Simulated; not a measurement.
# SiF− (singlet): correlated methods under varied settings

What do other methods and options give for SiF− (singlet) at this geometry, and how long do they take?

Computed with an electronic-structure code, Gaussian basis. Level: the settings change from run to run.

13 further runs of the same task are left out: 5 for a known fault of the program, 2 that didn't finish, 6 set aside as unsound or not needed. Runs told in other sessions of the task aren't counted.

## Step 1: The geometry

The geometry is a PBE0/def2-TZVPD stationary point (not a proven minimum).

2 atoms, charge -1, spin multiplicity 1.

Atoms are counted from 1 here; the program's logs count them from 0.

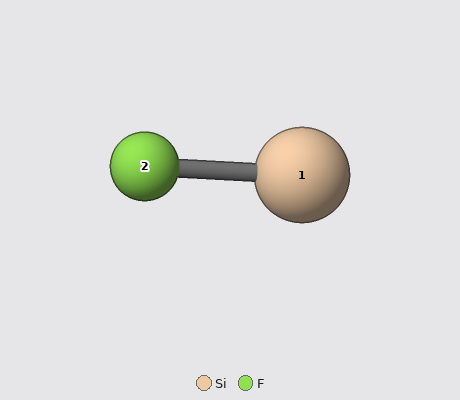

The geometry (silicon light orange, fluorine green); atoms are numbered from 1 in the order of the file.

## Step 2: BCCD on RHF/aug-cc-pVDZ

The input, in.yaml:

```yaml
crystal:
  periodic: [false, false, false]
  atoms:
    - {symbol: Si, position_ang: [0.000000, 0.000000, 0.000000]}
    - {symbol: F, position_ang: [0.000000, 0.000000, 1.691600]}
basis:
  gaussian: {orbitals: aug-cc-pVDZ}
total_charge: -1
magnetization: {spin_polarized: false}
correlation: {method: bccd, electrons: outside_noble_gas, diis_vectors: 12}
```

Started as:

```
dft run in.yaml --threads 1 --pin off --events-out ev --progress --plain --max-ram 2393MiB
```

Output (excerpt; [...] marks lines left out):

```text
Functional definition: HF
  name "HF"
  cite "Fock, Z. Phys. 61, 126 (1930) doi:10.1007/BF01340294"
  parent pbe
[...]
489 factors; integrals over basis functions are off by at most 9.4e-4 eV
[...]
mean field -10567.45958574 eV, -388.3469768945 hartree, gradient 4.6e-6 eV, S^2 0.000000; 3 other end points of the search recorded, 0 dependent functions left out; unrestricted orbitals would lower it
unrestricted determinant -10568.52067906 eV, -388.3859713547 hartree, S^2 1.0429
6 core orbitals not correlated: weight in the atoms' cores, before any rotation towards them, 1.000 or more for the frozen orbitals, at most 0.000 for the correlated occupied ones
reference -10567.45958574 eV, -388.3469768945 hartree; 6, 6 occupied and 38, 38 virtual orbitals, 489 factors
second order -8.02852965 eV of doubles, -0.00000000 eV of singles
cycle   1  -8.15463401 eV  change   -1.3e-1 eV  update   1.0e-1
[...]
cycle  14  -8.52890657 eV  change    1.4e-6 eV  update   4.4e-6
Total energy: -10575.98849231 eV, -388.6604084299 hartree
```

It took 1.3 s on 1 thread of Arm Neoverse V1, shared host.

From the report: correlation -8.5289 eV; largest double amplitude 0.10.

## Step 3: CCSD(T)/aug-cc-pVDZ

The input, in.yaml:

```yaml
crystal:
  periodic: [false, false, false]
  atoms:
    - {symbol: Si, position_ang: [0.000000, 0.000000, 0.000000]}
    - {symbol: F, position_ang: [0.000000, 0.000000, 1.691600]}
basis:
  gaussian: {orbitals: aug-cc-pVDZ, point_charges: [{charge: -1.00, position_ang: [2.592, -0.222, -0.584]}]}
total_charge: -1
magnetization: {spin_polarized: false}
hamiltonian: {xc: {name: r2SCAN}}
correlation: {method: ccsd_t, electrons: outside_noble_gas}
accuracy: high
scf: {lower_state_search: full}
```

Same command.

Output (excerpt; [...] marks lines left out):

```text
Functional definition: r2SCAN
  name "r2SCAN"
  cite "Furness, Kaplan, Ning, Perdew & Sun, J. Phys. Chem. Lett. 11, 8208 (2020) doi:10.1021/acs.jpclett.0c02405"
  cite "Furness, Kaplan, Ning, Perdew & Sun, J. Phys. Chem. Lett. 11, 9248 (2020) doi:10.1021/acs.jpclett.0c03077"
  parent r2scan
[...]
889 factors; integrals over basis functions are off by at most 3.1e-9 eV
[...]
mean field -10589.38862938 eV, -389.1528543842 hartree, gradient 8.3e-8 eV, S^2 0.000000; 4 other end points of the search recorded, 0 dependent functions left out; unrestricted orbitals would lower it
6 core orbitals not correlated: weight in the atoms' cores, before any rotation towards them, 1.000 or more for the frozen orbitals, at most 0.000 for the correlated occupied ones
reference -10564.44093691 eV, -388.2360435962 hartree; 6, 6 occupied and 38, 38 virtual orbitals, 889 factors
second order -8.36707759 eV of doubles, -0.25320191 eV of singles
cycle   1  -8.32564145 eV  change    2.8e-1 eV  update   1.2e-1
[...]
cycle  30  -8.76867660 eV  change  -1.2e-10 eV  update   1.2e-9
perturbative correction -0.30597194 eV, -0.0112442612 hartree
Total energy: -10573.51558545 eV, -388.5695307789 hartree
```

Run time: 10 s. Hardware: 1 thread of Arm Neoverse V1, shared host.

From the report: correlation -9.0746 eV; T1 0.017; largest double amplitude 0.19. The orbitals are Kohn-Sham ones, so correlation energy and T1 don't compare with those on Hartree-Fock orbitals.

## Step 4: BCCD(T) on UHF/STO-3G

The input, in.yaml:

```yaml
crystal:
  periodic: [false, false, false]
  atoms:
    - {symbol: Si, position_ang: [0.000000, 0.000000, 0.000000]}
    - {symbol: F, position_ang: [0.000000, 0.000000, 1.691600]}
basis:
  gaussian: {orbitals: STO-3G}
total_charge: -1
magnetization: {spin_polarized: true, initial_magnetization: 0}
correlation: {method: bccd_t, electrons: all}
```

The command is unchanged.

Output (excerpt; [...] marks lines left out):

```text
Functional definition: HF
  name "HF"
  cite "Fock, Z. Phys. 61, 126 (1930) doi:10.1007/BF01340294"
  parent pbe
[...]
163 factors; integrals over basis functions are off by at most 1.9e-5 eV
[...]
mean field -10430.07641581 eV, -383.2982385213 hartree, gradient 2.9e-6 eV, S^2 1.000000; 8 other end points of the search recorded, 0 dependent functions left out
determinant -10430.07641581 eV, -383.2982385213 hartree, with singles and doubles -10431.51010943 eV, -383.3509257901 hartree
determinant -10428.67296378 eV, -383.2466626106 hartree, with singles and doubles -10429.90025018 eV, -383.2917645538 hartree
reference -10430.07641581 eV, -383.2982385213 hartree; 12, 12 occupied and 2, 2 virtual orbitals, 163 factors
second order -0.65343961 eV of doubles, -0.00000000 eV of singles
cycle   1  -1.42418220 eV  change    9.5e-3 eV  update   1.0e-2
[...]
cycle  10  -1.41289419 eV  change    1.5e-5 eV  update   6.3e-6
perturbative correction -0.16911138 eV, -0.0062147288 hartree
WARN: the results are in doubt because among natural orbitals full CI differs from the method by +1.436 eV
Total energy: -10431.65842139 eV, -383.3563761540 hartree
In doubt: among natural orbitals full CI differs from the method by +1.436 eV
```

Run time: 0.54 s. Hardware: 1 thread of Arm Neoverse V1, shared host.

From the report: ⟨S²⟩ of the determinant 1.000 (pure singlet: 0.00); correlation -1.5820 eV; largest double amplitude 0.84. The determinant of BCCD(T) (⟨S²⟩ 1.00) is far from a pure spin state, so its energy mixes those of several spin states; that is harmless only where they are near-degenerate. The program marks this result as in doubt; its last lines say why.

## Step 5: CCSD(T)/cc-pVTZ-DK

The input, in.yaml:

```yaml
crystal:
  periodic: [false, false, false]
  atoms:
    - {symbol: Si, position_ang: [0.000000, 0.000000, 0.000000]}
    - {symbol: F, position_ang: [0.000000, 0.000000, 1.691600]}
basis:
  gaussian: {orbitals: cc-pVTZ-DK}
total_charge: -1
magnetization: {spin_polarized: false}
hamiltonian: {xc: {name: B3LYP}}
correlation: {method: ccsd_t, electrons: valence}
scf: {lower_state_search: full}
output: {forces: true}
```

Launched as before.

Output (excerpt; [...] marks lines left out):

```text
Functional definition: B3LYP
  name "B3LYP"
  cite "Stephens, Devlin, Chabalowski & Frisch, J. Phys. Chem. 98, 11623 (1994) doi:10.1021/j100096a001"
  cite "Becke, Phys. Rev. A 38, 3098 (1988) doi:10.1103/PhysRevA.38.3098"
  cite "Lee, Yang & Parr, Phys. Rev. B 37, 785 (1988) doi:10.1103/PhysRevB.37.785"
  cite "Vosko, Wilk & Nusair, Can. J. Phys. 58, 1200 (1980) doi:10.1139/p80-159"
[...]
395 factors; integrals over basis functions are off by at most 1.3e-3 eV
[...]
mean field -10614.05365631 eV, -390.0592774053 hartree, gradient 5.1e-6 eV, S^2 0.000000; 2 other end points of the search recorded, 0 dependent functions left out; unrestricted orbitals would lower it
unrestricted determinant -10587.88644449 eV, -389.0976501078 hartree, S^2 1.0518
6 core orbitals not correlated: weight in the atoms' cores, before any rotation towards them, 1.000 or more for the frozen orbitals, at most 0.000 for the correlated occupied ones
reference -10586.11152531 eV, -389.0324230309 hartree; 6, 6 occupied and 52, 52 virtual orbitals, 395 factors
second order -10.06950274 eV of doubles, -0.32386407 eV of singles
cycle   1  -10.03166504 eV  change    3.5e-1 eV  update   1.0e-1
[...]
cycle  15  -10.50443554 eV  change   -9.9e-7 eV  update   6.2e-7
perturbative correction -0.42816521 eV, -0.0157347813 hartree
[...]
Total energy: -10597.04412606 eV, -389.4341886981 hartree
Relativity: scalar
Atom 0 at     0.000000     0.000000     0.000000 Å, force    -0.000000    -0.000000    -0.444362 eV/Å
Atom 1 at     0.000000     0.000000     1.691600 Å, force     0.000000     0.000000     0.444362 eV/Å
Dipole moment:    -0.000000     0.000000     0.396843 e Å
```

It took 5.5 s on 1 thread of Arm Neoverse V1, shared host.

From the report: correlation -10.9326 eV; T1 0.012; largest double amplitude 0.22. The orbitals are Kohn-Sham ones, so correlation energy and T1 don't compare with those on Hartree-Fock orbitals.

## Step 6: CISD/aug-cc-pVDZ

The input, in.yaml:

```yaml
crystal:
  periodic: [false, false, false]
  atoms:
    - {symbol: Si, position_ang: [0.000000, 0.000000, 0.000000]}
    - {symbol: F, position_ang: [0.000000, 0.000000, 1.691600]}
basis:
  gaussian: {orbitals: aug-cc-pVDZ}
total_charge: -1
correlation: {active_space: {ras: {orbitals: [12, 0, 38], electrons: 24, max_holes: 2, max_particles: 2}, fixed_orbitals: true}}
output: {forces: true}
```

Launched as before.

Output (excerpt; [...] marks lines left out):

```text
Functional definition: HF
  name "HF"
  cite "Fock, Z. Phys. 61, 126 (1930) doi:10.1007/BF01340294"
  parent pbe
[...]
489 factors; integrals over basis functions are off by at most 9.4e-4 eV
[...]
mean field -10567.45958574 eV, -388.3469768945 hartree, gradient 4.6e-6 eV, S^2 0.000000; 3 other end points of the search recorded, 0 dependent functions left out
reference -10567.45958574 eV, -388.3469768945 hartree; 12, 12 occupied and 38, 38 virtual orbitals, 489 factors
state -10575.44473966 eV, -388.6404258885 hartree
[...]
Total energy: -10575.44473966 eV, -388.6404258885 hartree
Atom 0 at     0.000000     0.000000     0.000000 Å, force     0.000000    -0.000000    -0.719249 eV/Å
Atom 1 at     0.000000     0.000000     1.691600 Å, force    -0.000000     0.000000     0.719249 eV/Å
Dipole moment:    -0.000000    -0.000000     0.484989 e Å
```

Run time: 12 s. Hardware: 1 thread of Arm Neoverse V1, shared host; peak memory 0.26 GiB.

From the report: 80,775 determinants.

## Step 7: The runs in one table

 † marks a result that the program doubts.

```csv
level,correlated,functions,energy (eV),time
BCCD on RHF/aug-cc-pVDZ,outside noble gas,50,-10575.9885,1.3 s
"CCSD(T)/aug-cc-pVDZ (beside a point charge, on r2SCAN orbitals)",outside noble gas,50,-10573.5156,10 s
BCCD(T) on UHF/STO-3G †,all,14,-10431.6584,0.54 s
CCSD(T)/cc-pVTZ-DK (on B3LYP orbitals),valence,64,-10597.0441,5.5 s
CISD/aug-cc-pVDZ,all,50,-10575.4447,12 s
```

## Step 8: What came out

| quantity | value |
| --- | --- |
| runs | 5 |
| quickest | BCCD(T) on UHF/STO-3G †, 0.54 s |
| slowest | CISD/aug-cc-pVDZ, 12 s |

What this shows: Total energies in different bases, with other cores or another treatment of relativity can't be set against each other. CISD/aug-cc-pVDZ took 23 times as long as BCCD(T) on UHF/STO-3G †; the jobs differ in more than the method.
